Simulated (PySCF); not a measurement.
**From one method to the next for ZnI**

What do other methods print for ZnI?

The runs use PySCF 2.14.0; each script names its method and basis.

4 further runs of the same task are left out: 1 for a known fault of the program, 3 that didn't finish.

## (1) The starting structure

ZnI: 2 atoms, charge 0, spin multiplicity 2.

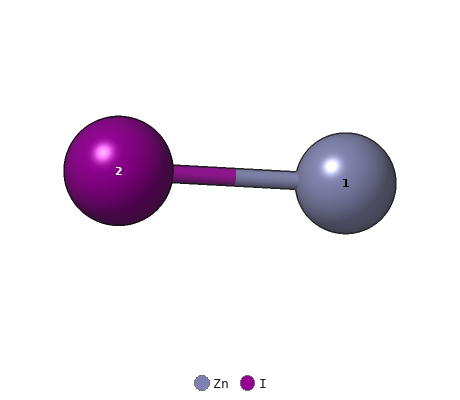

The starting geometry (zinc blue, iodine purple); atoms are numbered from 1 in the order of the file.

## (2) The run that the others are compared with

Input file input.py:

```python
from pyscf import gto, scf, mp

mol = gto.M(
    atom='Zn 0 0 0; I 0 0 2.441',
    basis='sbkjc',
    ecp={'Zn': 'sbkjc', 'I': 'sbkjc'},
    charge=0,
    spin=1,
    verbose=4,
)
mf = scf.UHF(mol)
mf.kernel()
mp.MP2(mf).kernel()
mf.dip_moment()
print('orbital energies (hartree):', [e[max(0, n-3):n+3].round(4) for e, n in zip(mf.mo_energy, mol.nelec)])
```

Command:

```sh
> OMP_NUM_THREADS=1 python input.py
```

The log of the run:

```text
PySCF version 2.14.0

[INPUT] verbose = 4
[INPUT] num. atoms = 2
[INPUT] num. electrons = 27
[INPUT] charge = 0
[INPUT] spin (= nelec alpha-beta = 2S) = 1
[INPUT] symmetry False subgroup None
[INPUT] Mole.unit = angstrom
[INPUT] Symbol           X                Y                Z      unit          X                Y                Z       unit  Magmom
[INPUT]  1 Zn     0.000000000000   0.000000000000   0.000000000000 AA    0.000000000000   0.000000000000   0.000000000000 Bohr   0.0
[INPUT]  2 I      0.000000000000   0.000000000000   2.441000000000 AA    0.000000000000   0.000000000000   4.612821470063 Bohr   0.0

nuclear repulsion = 30.350188254322
number of shells = 15
number of NR pGTOs = 82
number of NR cGTOs = 39
basis = sbkjc
ecp = {'Zn': 'sbkjc', 'I': 'sbkjc'}

******** <class 'pyscf.scf.uhf.UHF'> ********
method = UHF
initial guess = minao
damping factor = 0
level_shift factor = 0
DIIS = <class 'pyscf.scf.diis.CDIIS'>
diis_start_cycle = 1
diis_space = 8
diis_damp = 0
SCF conv_tol = 1e-09
SCF conv_tol_grad = None
SCF max_cycles = 50
direct_scf = True
direct_scf_tol = 1e-13
number electrons alpha = 14  beta = 13
Set gradient conv threshold to 3.16228e-05
init E= -226.21348394275

[... the frontier-level lines of each cycle are left out ...]

cycle= 1 E= -185.208921946853  delta_E=   41  |g|= 9.49  |ddm|= 17.4

cycle= 2 E= -191.072321206168  delta_E= -5.86  |g|= 9.19  |ddm|= 19.1
cycle= 3 E= -234.590860973655  delta_E= -43.5  |g|= 2.86  |ddm|= 7.99
cycle= 4 E= -229.540442002937  delta_E= 5.05  |g|= 3.23  |ddm|=  3.3
cycle= 5 E= -234.678950342035  delta_E= -5.14  |g|= 2.37  |ddm|= 2.11
cycle= 6 E= -235.144681366452  delta_E= -0.466  |g|= 1.95  |ddm|= 0.421
cycle= 7 E= -236.140166321169  delta_E= -0.995  |g|= 0.345  |ddm|= 1.34
cycle= 8 E= -236.18982828044  delta_E= -0.0497  |g|= 0.0707  |ddm|= 0.463
cycle= 9 E= -236.197788718059  delta_E= -0.00796  |g|= 0.0353  |ddm|= 0.17
cycle= 10 E= -236.200947154895  delta_E= -0.00316  |g|= 0.0114  |ddm|= 0.136
cycle= 11 E= -236.201506776868  delta_E= -0.00056  |g|= 0.00424  |ddm|= 0.0738
cycle= 12 E= -236.201557150523  delta_E= -5.04e-05  |g|= 0.000928  |ddm|= 0.0261
cycle= 13 E= -236.201559477394  delta_E= -2.33e-06  |g|= 0.000232  |ddm|= 0.00463
cycle= 14 E= -236.20155959913  delta_E= -1.22e-07  |g|= 5.27e-05  |ddm|= 0.000988
cycle= 15 E= -236.201559606306  delta_E= -7.18e-09  |g|= 1.25e-05  |ddm|= 0.00028
cycle= 16 E= -236.201559606654  delta_E= -3.48e-10  |g|= 3.73e-06  |ddm|= 5.52e-05
Extra cycle  E= -236.20155960667  delta_E= -1.59e-11  |g|= 2.51e-06  |ddm|= 7.91e-06
converged SCF energy = -236.20155960667  <S^2> = 0.75631119  2S+1 = 2.0063013

******** <class 'pyscf.mp.ump2.UMP2'> ********
nocc = (np.int64(14), np.int64(13)), nmo = (39, 39)
E(UMP2) = -236.631950255538  E_corr = -0.430390648867377
E(SCS-UMP2) = -236.595055643394  E_corr = -0.393496036723989
E_corr(same-spin) = -0.141891625288688
E_corr(oppo-spin) = -0.288499023578689
Dipole moment(X, Y, Z, Debye):  0.00000,  0.00000, -3.11299
orbital energies (hartree): [array([-0.3664, -0.3664, -0.3103,  0.0379,  0.0379,  0.1052]), array([-0.4189, -0.3629, -0.3629, -0.0061,  0.0707,  0.0707])]
```

Wall time 1.5 s (1 thread of Intel Xeon Platinum 8488C, shared host); peak memory 0.12 GiB.

Base result: E(SCF) = -236.201560 Eh, E(MP2) − E(SCF) = -0.43039 Eh, ⟨S²⟩ = 0.756, μ = 3.11 D (of the SCF density).

The bond length is a typed value, not an optimised one.

## (3) Hcth407 (UKS)

Variant 1 changes functional: none (Hartree–Fock) → hcth407; SCF type: UHF → UKS; step after the SCF: mp2 → analyze.

input.py: that of step 2 with these lines changed.

```diff
@@ -1,2 +1,2 @@
-from pyscf import gto, scf, mp
+from pyscf import gto, dft
 
@@ -10,5 +10,5 @@
 )
-mf = scf.UHF(mol)
+mf = dft.UKS(mol, xc='hcth407')
 mf.kernel()
-mp.MP2(mf).kernel()
+mf.mulliken_pop()
 mf.dip_moment()
```

Command:

```sh
> OMP_NUM_THREADS=1 python input.py
```

The log of the run:

```text
[... 20 set-up lines left out, the same as in an earlier log ...]
******** <class 'pyscf.dft.uks.UKS'> ********
method = UKS
[... 13 set-up lines left out, the same as in an earlier log ...]
XC library pyscf.dft.libxc version 7.0.0
    S. Lehtola, C. Steigemann, M. J.T. Oliveira, and M. A.L. Marques.,  SoftwareX 7, 1–5 (2018)
XC functionals = hcth407
    A. D. Boese and N. C. Handy.,  J. Chem. Phys. 114, 5497 (2001)
radial grids:
    Treutler-Ahlrichs [JCP 102, 346 (1995); DOI:10.1063/1.469408] (M4) radial grids
[... 1 set-up line left out, the same as in an earlier log ...]
becke partition: Becke, JCP 88, 2547 (1988); DOI:10.1063/1.454033
pruning grids: <function nwchem_prune>
grids dens level: 3
symmetrized grids: False
atomic radii adjust function: <function treutler_atomic_radii_adjust>
small_rho_cutoff = 0
[... 1 set-up line left out, the same as in an earlier log ...]
tot grids = 42600
init E= -228.316645573206

[... the frontier-level lines of each cycle are left out ...]

cycle= 1 E= -176.511753039619  delta_E= 51.8  |g|= 12.8  |ddm|= 17.5

cycle= 2 E= -190.376572287923  delta_E= -13.9  |g|= 9.12  |ddm|= 19.3

cycle= 3 E= -187.933213942029  delta_E= 2.44  |g|= 7.36  |ddm|= 17.5
cycle= 4 E= -218.845589829542  delta_E= -30.9  |g|= 7.12  |ddm|= 15.8
cycle= 5 E= -219.668724513246  delta_E= -0.823  |g|= 7.38  |ddm|= 1.14
cycle= 6 E= -219.364914490823  delta_E= 0.304  |g|= 7.41  |ddm|= 0.137

cycle= 7 E= -222.360521702906  delta_E=   -3  |g|= 7.04  |ddm|= 1.09

cycle= 8 E= -223.030325657128  delta_E= -0.67  |g|= 6.91  |ddm|= 0.373

cycle= 9 E= -222.910421409097  delta_E= 0.12  |g|= 6.89  |ddm|= 0.224

cycle= 10 E= -234.494823210897  delta_E= -11.6  |g|= 4.68  |ddm|= 4.22

[... 10 lines of further cycles left out ...]
cycle= 19 E= -238.386875686632  delta_E= -0.214  |g|= 0.104  |ddm|= 1.46
cycle= 20 E= -238.400153733297  delta_E= -0.0133  |g|= 0.0485  |ddm|= 0.34
cycle= 21 E= -238.402119107463  delta_E= -0.00197  |g|= 0.018  |ddm|= 0.112

cycle= 22 E= -238.402259736685  delta_E= -0.000141  |g|= 0.0127  |ddm|= 0.116
cycle= 23 E= -238.402483269966  delta_E= -0.000224  |g|= 0.00572  |ddm|= 0.0605

cycle= 24 E= -238.402546353294  delta_E= -6.31e-05  |g|= 0.000707  |ddm|= 0.0185

cycle= 25 E= -238.402547182731  delta_E= -8.29e-07  |g|= 0.000174  |ddm|= 0.00199

cycle= 26 E= -238.402547234823  delta_E= -5.21e-08  |g|= 3.4e-05  |ddm|= 0.000801

cycle= 27 E= -238.402547236987  delta_E= -2.16e-09  |g|= 1.97e-06  |ddm|= 9.56e-05

cycle= 28 E= -238.402547236989  delta_E= -1.93e-12  |g|= 9.53e-07  |ddm|= 8.17e-06

Extra cycle  E= -238.402547236987  delta_E= 1.82e-12  |g|= 1.6e-06  |ddm|= 6.6e-06
converged SCF energy = -238.402547236987  <S^2> = 0.75476064  2S+1 = 2.004755
 ** Mulliken pop       alpha | beta **
pop of  0 Zn 3s        0.73856 | 0.72930
pop of  0 Zn 4s        0.66670 | 0.29857
pop of  0 Zn 5s        0.34943 | 0.11345
pop of  0 Zn 6s        0.23927 | 0.26004
pop of  0 Zn 3px       0.80827 | 0.80872
pop of  0 Zn 3py       0.80827 | 0.80872
pop of  0 Zn 3pz       0.81319 | 0.81012
pop of  0 Zn 4px       0.02896 | 0.02418
pop of  0 Zn 4py       0.02896 | 0.02418
pop of  0 Zn 4pz       0.19992 | 0.06654
pop of  0 Zn 5px       0.01351 | 0.02345
pop of  0 Zn 5py       0.01351 | 0.02345
pop of  0 Zn 5pz       0.02010 | -0.01149
pop of  0 Zn 6px       0.19034 | 0.19016
pop of  0 Zn 6py       0.19034 | 0.19016
pop of  0 Zn 6pz       0.19038 | 0.18930
pop of  0 Zn 3dxy      0.66148 | 0.66739
pop of  0 Zn 3dyz      0.65953 | 0.66677
pop of  0 Zn 3dz^2     0.65724 | 0.65905
pop of  0 Zn 3dxz      0.65953 | 0.66677
pop of  0 Zn 3dx2-y2    0.66148 | 0.66739
pop of  0 Zn 4dxy      0.24567 | 0.24749
pop of  0 Zn 4dyz      0.24420 | 0.24549
pop of  0 Zn 4dz^2     0.24311 | 0.24354
pop of  0 Zn 4dxz      0.24420 | 0.24549
pop of  0 Zn 4dx2-y2    0.24567 | 0.24749
pop of  0 Zn 5dxy      0.09285 | 0.08512
pop of  0 Zn 5dyz      0.09920 | 0.09112
pop of  0 Zn 5dz^2     0.10225 | 0.09519
pop of  0 Zn 5dxz      0.09920 | 0.09112
pop of  0 Zn 5dx2-y2    0.09285 | 0.08512
pop of  1 I 5s        0.85666 | 0.85430
pop of  1 I 6s        0.12835 | 0.13591
pop of  1 I 5px       0.72873 | 0.72019
pop of  1 I 5py       0.72873 | 0.72019
pop of  1 I 5pz       0.69209 | 0.47359
pop of  1 I 6px       0.22726 | 0.22993
pop of  1 I 6py       0.22726 | 0.22993
pop of  1 I 6pz       0.10275 | 0.08260
In total            14.00000 | 13.00000
 ** Mulliken atomic charges   ( Nelec_alpha | Nelec_beta ) **
charge of  0Zn =      0.13846  (    10.30816      9.55337 )
charge of  1I =     -0.13846  (     3.69184      3.44663 )
Dipole moment(X, Y, Z, Debye):  0.00000, -0.00000, -2.06639
orbital energies (hartree): [array([-0.2508, -0.2508, -0.2022, -0.0596, -0.0596,  0.0047]), array([-0.3159, -0.2457, -0.2457, -0.2022, -0.0754, -0.0754])]
```

Wall time 6.1 s (1 thread of Intel Xeon Platinum 8488C, shared host); peak memory 0.18 GiB.

Outcome: E(SCF) = -238.402547 Eh, ⟨S²⟩ = 0.755, μ = 2.07 D.

## (4) SCF alone

Variant 2 changes step after the SCF: mp2 → none.

input.py: that of step 2 with these lines changed.

```diff
@@ -1,2 +1,2 @@
-from pyscf import gto, scf, mp
+from pyscf import gto, scf
 
@@ -12,3 +12,2 @@
 mf.kernel()
-mp.MP2(mf).kernel()
 mf.dip_moment()
```

Command:

```sh
> OMP_NUM_THREADS=1 python input.py
```

The log of the run:

```text
[... 36 set-up lines left out, the same as in an earlier log ...]
init E= -226.21348394275

[... the frontier-level lines of each cycle are left out ...]

cycle= 1 E= -185.208921946853  delta_E=   41  |g|= 9.49  |ddm|= 17.4

cycle= 2 E= -191.072321206168  delta_E= -5.86  |g|= 9.19  |ddm|= 19.1
cycle= 3 E= -234.590860973655  delta_E= -43.5  |g|= 2.86  |ddm|= 7.99
cycle= 4 E= -229.540442002937  delta_E= 5.05  |g|= 3.23  |ddm|=  3.3
cycle= 5 E= -234.678950342035  delta_E= -5.14  |g|= 2.37  |ddm|= 2.11
cycle= 6 E= -235.144681366452  delta_E= -0.466  |g|= 1.95  |ddm|= 0.421
cycle= 7 E= -236.140166321169  delta_E= -0.995  |g|= 0.345  |ddm|= 1.34
cycle= 8 E= -236.18982828044  delta_E= -0.0497  |g|= 0.0707  |ddm|= 0.463
cycle= 9 E= -236.197788718059  delta_E= -0.00796  |g|= 0.0353  |ddm|= 0.17
cycle= 10 E= -236.200947154895  delta_E= -0.00316  |g|= 0.0114  |ddm|= 0.136
cycle= 11 E= -236.201506776868  delta_E= -0.00056  |g|= 0.00424  |ddm|= 0.0738
cycle= 12 E= -236.201557150523  delta_E= -5.04e-05  |g|= 0.000928  |ddm|= 0.0261
cycle= 13 E= -236.201559477394  delta_E= -2.33e-06  |g|= 0.000232  |ddm|= 0.00463
cycle= 14 E= -236.20155959913  delta_E= -1.22e-07  |g|= 5.27e-05  |ddm|= 0.000988
cycle= 15 E= -236.201559606306  delta_E= -7.18e-09  |g|= 1.25e-05  |ddm|= 0.00028
cycle= 16 E= -236.201559606654  delta_E= -3.48e-10  |g|= 3.73e-06  |ddm|= 5.52e-05
Extra cycle  E= -236.20155960667  delta_E= -1.59e-11  |g|= 2.51e-06  |ddm|= 7.91e-06
converged SCF energy = -236.20155960667  <S^2> = 0.75631119  2S+1 = 2.0063013
Dipole moment(X, Y, Z, Debye):  0.00000,  0.00000, -3.11299
orbital energies (hartree): [array([-0.3664, -0.3664, -0.3103,  0.0379,  0.0379,  0.1052]), array([-0.4189, -0.3629, -0.3629, -0.0061,  0.0707,  0.0707])]
```

Run time: 1.2 s. Hardware: 1 thread of Intel Xeon Platinum 8488C, shared host.

This run: E(SCF) = -236.201560 Eh (no change), ⟨S²⟩ = 0.756, μ = 3.11 D.

## (5) Stability test

Variant 3 changes step after the SCF: mp2 → stability.

input.py: that of step 2 with these lines changed.

```diff
@@ -1,2 +1,2 @@
-from pyscf import gto, scf, mp
+from pyscf import gto, scf
 
@@ -12,3 +12,3 @@
 mf.kernel()
-mp.MP2(mf).kernel()
+mf.stability(internal=True, external=True)
 mf.dip_moment()
```

Command:

```sh
> OMP_NUM_THREADS=1 python input.py
```

The log of the run:

```text
[... 36 set-up lines left out, the same as in an earlier log ...]
init E= -226.21348394275

[... the frontier-level lines of each cycle are left out ...]

cycle= 1 E= -185.208921946853  delta_E=   41  |g|= 9.49  |ddm|= 17.4

cycle= 2 E= -191.072321206168  delta_E= -5.86  |g|= 9.19  |ddm|= 19.1
cycle= 3 E= -234.590860973655  delta_E= -43.5  |g|= 2.86  |ddm|= 7.99
cycle= 4 E= -229.540442002937  delta_E= 5.05  |g|= 3.23  |ddm|=  3.3
cycle= 5 E= -234.678950342035  delta_E= -5.14  |g|= 2.37  |ddm|= 2.11
cycle= 6 E= -235.144681366452  delta_E= -0.466  |g|= 1.95  |ddm|= 0.421
cycle= 7 E= -236.140166321169  delta_E= -0.995  |g|= 0.345  |ddm|= 1.34
cycle= 8 E= -236.18982828044  delta_E= -0.0497  |g|= 0.0707  |ddm|= 0.463
cycle= 9 E= -236.197788718059  delta_E= -0.00796  |g|= 0.0353  |ddm|= 0.17
cycle= 10 E= -236.200947154895  delta_E= -0.00316  |g|= 0.0114  |ddm|= 0.136
cycle= 11 E= -236.201506776868  delta_E= -0.00056  |g|= 0.00424  |ddm|= 0.0738
cycle= 12 E= -236.201557150523  delta_E= -5.04e-05  |g|= 0.000928  |ddm|= 0.0261
cycle= 13 E= -236.201559477394  delta_E= -2.33e-06  |g|= 0.000232  |ddm|= 0.00463
cycle= 14 E= -236.20155959913  delta_E= -1.22e-07  |g|= 5.27e-05  |ddm|= 0.000988
cycle= 15 E= -236.201559606306  delta_E= -7.18e-09  |g|= 1.25e-05  |ddm|= 0.00028
cycle= 16 E= -236.201559606654  delta_E= -3.48e-10  |g|= 3.73e-06  |ddm|= 5.52e-05
Extra cycle  E= -236.20155960667  delta_E= -1.59e-11  |g|= 2.51e-06  |ddm|= 7.91e-06
converged SCF energy = -236.20155960667  <S^2> = 0.75631119  2S+1 = 2.0063013
uhf_internal: lowest eigs of H = [0.2441596  0.244179   0.31440962]
<class 'pyscf.scf.uhf.UHF'> wavefunction is stable in the internal stability analysis
uhf_real2complex: lowest eigs of H = [0.14097429 0.14099871 0.15955116]
<class 'pyscf.scf.uhf.UHF'> wavefunction is stable in the real -> complex stability analysis
uhf_external: lowest eigs of H = [1.41779055e-06 1.33468818e-01 1.52908149e-01]
<class 'pyscf.scf.uhf.UHF'> wavefunction is stable in the UHF/UKS -> GHF/GKS stability analysis
Dipole moment(X, Y, Z, Debye):  0.00000,  0.00000, -3.11299
orbital energies (hartree): [array([-0.3664, -0.3664, -0.3103,  0.0379,  0.0379,  0.1052]), array([-0.4189, -0.3629, -0.3629, -0.0061,  0.0707,  0.0707])]
```

Run time: 2.1 s. Hardware: 1 thread of Intel Xeon Platinum 8488C, shared host.

Result: E(SCF) = -236.201560 Eh (no change), ⟨S²⟩ = 0.756, μ = 3.11 D, internal stable; real -> complex stable; UHF/UKS -> GHF/GKS stable.

## (6) X3lyp (UKS)

Variant 4 changes functional: none (Hartree–Fock) → x3lyp; SCF type: UHF → UKS; step after the SCF: mp2 → analyze.

input.py: that of step 2 with these lines changed.

```diff
@@ -1,2 +1,2 @@
-from pyscf import gto, scf, mp
+from pyscf import gto, dft
 
@@ -10,5 +10,5 @@
 )
-mf = scf.UHF(mol)
+mf = dft.UKS(mol, xc='x3lyp')
 mf.kernel()
-mp.MP2(mf).kernel()
+mf.mulliken_pop()
 mf.dip_moment()
```

Command:

```sh
> OMP_NUM_THREADS=1 python input.py
```

The log of the run:

```text
[... 37 set-up lines left out, the same as in an earlier log ...]
XC functionals = x3lyp
    X. Xu and W. A. Goddard.,  Proc. Natl. Acad. Sci. U. S. A. 101, 2673 (2004)
[... 11 set-up lines left out, the same as in an earlier log ...]
init E= -227.162197646637

[... the frontier-level lines of each cycle are left out ...]

cycle= 1 E= -178.220965676731  delta_E= 48.9  |g|= 12.2  |ddm|= 17.5

cycle= 2 E= -189.747783977407  delta_E= -11.5  |g|=  9.2  |ddm|= 19.3

cycle= 3 E= -200.039015416176  delta_E= -10.3  |g|= 8.39  |ddm|= 16.5
cycle= 4 E= -235.062585199598  delta_E=  -35  |g|= 2.99  |ddm|= 13.9
cycle= 5 E= -235.51586376741  delta_E= -0.453  |g|= 2.89  |ddm|= 0.634
cycle= 6 E= -233.329245949122  delta_E= 2.19  |g|= 3.31  |ddm|= 1.29
cycle= 7 E= -230.378237028542  delta_E= 2.95  |g|= 3.62  |ddm|= 1.62
cycle= 8 E= -231.256037631093  delta_E= -0.878  |g|= 3.59  |ddm|= 0.42
cycle= 9 E= -232.80239379939  delta_E= -1.55  |g|=  3.4  |ddm|= 1.35
cycle= 10 E= -234.976912556901  delta_E= -2.17  |g|= 2.46  |ddm|= 0.947

cycle= 11 E= -237.35947128176  delta_E= -2.38  |g|= 0.648  |ddm|=  2.6
cycle= 12 E= -237.447856667814  delta_E= -0.0884  |g|= 0.217  |ddm|=  1.3
cycle= 13 E= -237.500097861098  delta_E= -0.0522  |g|= 0.0263  |ddm|= 0.396
cycle= 14 E= -237.500419092122  delta_E= -0.000321  |g|= 0.00303  |ddm|= 0.0438
cycle= 15 E= -237.500439144538  delta_E= -2.01e-05  |g|= 0.00121  |ddm|= 0.0195
cycle= 16 E= -237.500440899849  delta_E= -1.76e-06  |g|= 0.000192  |ddm|= 0.00459
cycle= 17 E= -237.500440929496  delta_E= -2.96e-08  |g|= 9.42e-05  |ddm|= 0.000477
cycle= 18 E= -237.500440933306  delta_E= -3.81e-09  |g|= 7.06e-06  |ddm|= 0.000159
cycle= 19 E= -237.500440933395  delta_E= -8.92e-11  |g|= 1.31e-06  |ddm|= 2.73e-05
Extra cycle  E= -237.500440933399  delta_E= -3.18e-12  |g|= 5.67e-07  |ddm|= 4.19e-06
converged SCF energy = -237.500440933399  <S^2> = 0.75237011  2S+1 = 2.0023687
 ** Mulliken pop       alpha | beta **
pop of  0 Zn 3s        0.73895 | 0.73057
pop of  0 Zn 4s        0.64241 | 0.32171
pop of  0 Zn 5s        0.36530 | 0.09893
pop of  0 Zn 6s        0.23918 | 0.25844
pop of  0 Zn 3px       0.80937 | 0.80958
pop of  0 Zn 3py       0.80937 | 0.80958
pop of  0 Zn 3pz       0.81437 | 0.81135
pop of  0 Zn 4px       0.02861 | 0.02587
pop of  0 Zn 4py       0.02861 | 0.02587
pop of  0 Zn 4pz       0.19686 | 0.07063
pop of  0 Zn 5px       0.01304 | 0.01282
pop of  0 Zn 5py       0.01304 | 0.01282
pop of  0 Zn 5pz       0.03167 | -0.00661
pop of  0 Zn 6px       0.18893 | 0.18883
pop of  0 Zn 6py       0.18893 | 0.18883
pop of  0 Zn 6pz       0.18901 | 0.18803
pop of  0 Zn 3dxy      0.65693 | 0.65937
pop of  0 Zn 3dyz      0.65525 | 0.65925
pop of  0 Zn 3dz^2     0.65286 | 0.65076
pop of  0 Zn 3dxz      0.65525 | 0.65925
pop of  0 Zn 3dx2-y2    0.65692 | 0.65937
pop of  0 Zn 4dxy      0.25124 | 0.25171
pop of  0 Zn 4dyz      0.25028 | 0.25042
pop of  0 Zn 4dz^2     0.24947 | 0.24878
pop of  0 Zn 4dxz      0.25028 | 0.25042
pop of  0 Zn 4dx2-y2    0.25124 | 0.25171
pop of  0 Zn 5dxy      0.09183 | 0.08893
pop of  0 Zn 5dyz      0.09746 | 0.09378
pop of  0 Zn 5dz^2     0.10043 | 0.09792
pop of  0 Zn 5dxz      0.09746 | 0.09378
pop of  0 Zn 5dx2-y2    0.09183 | 0.08893
pop of  1 I 5s        0.85123 | 0.84980
pop of  1 I 6s        0.12765 | 0.13596
pop of  1 I 5px       0.71617 | 0.71221
pop of  1 I 5py       0.71617 | 0.71221
pop of  1 I 5pz       0.68319 | 0.46260
pop of  1 I 6px       0.24089 | 0.24723
pop of  1 I 6py       0.24089 | 0.24723
pop of  1 I 6pz       0.11744 | 0.08113
In total            14.00000 | 13.00000
 ** Mulliken atomic charges   ( Nelec_alpha | Nelec_beta ) **
charge of  0Zn =      0.14201  (    10.30637      9.55162 )
charge of  1I =     -0.14201  (     3.69363      3.44838 )
Dipole moment(X, Y, Z, Debye): -0.00000,  0.00000, -2.31779
orbital energies (hartree): [array([-0.2756, -0.2756, -0.2251, -0.0394, -0.0394,  0.0248]), array([-0.3389, -0.2718, -0.2718, -0.1429, -0.026 , -0.026 ])]
```

Wall time 6.2 s (1 thread of Intel Xeon Platinum 8488C, shared host); peak memory 0.18 GiB.

Outcome: E(SCF) = -237.500441 Eh, ⟨S²⟩ = 0.752, μ = 2.32 D.

## (7) All runs together

```csv
run,E(SCF) (hartree),from base (eV),cycles,"gap, α spin (eV)",SCF dipole (D),after the SCF
base,-236.201560,0,16,9.48,3.11,MP2 correlation -11.712 eV
hcth407 (UKS),-238.402547,not comparable,28,3.88,2.07,n/a
SCF alone,-236.201560,0.0000,16,9.48,3.11,n/a
stability test,-236.201560,0.0000,16,9.48,3.11,stable
x3lyp (UKS),-237.500441,not comparable,19,5.05,2.32,n/a
```

Wall time on 1 thread of Intel Xeon Platinum 8488C, shared host, start-up included: base 1.5 s; hcth407 (UKS) 6.1 s; SCF alone 1.2 s; stability test 2.1 s; x3lyp (UKS) 6.2 s.

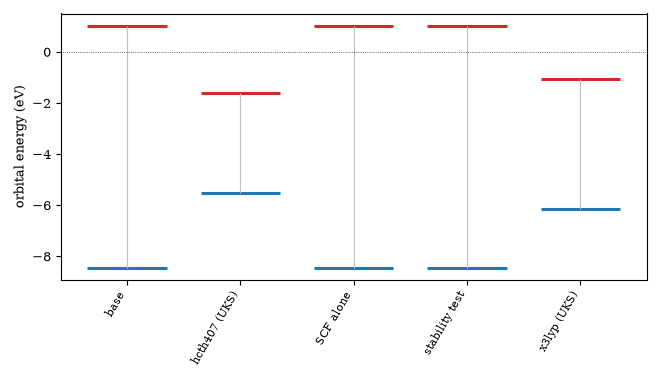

Highest filled (blue) and lowest empty (red) level of each run. Open-shell runs show the α spin alone.

In words: The α-spin gap between the frontier levels is 3.9 eV with hcth407 (0 % exact exchange) and 5.1 eV with x3lyp (22 %): exact exchange opens it. Total energies of different functionals can't be compared with each other; differences within one functional can. The dearest run is “x3lyp (UKS)”, at 6.2 s against 1.5 s.
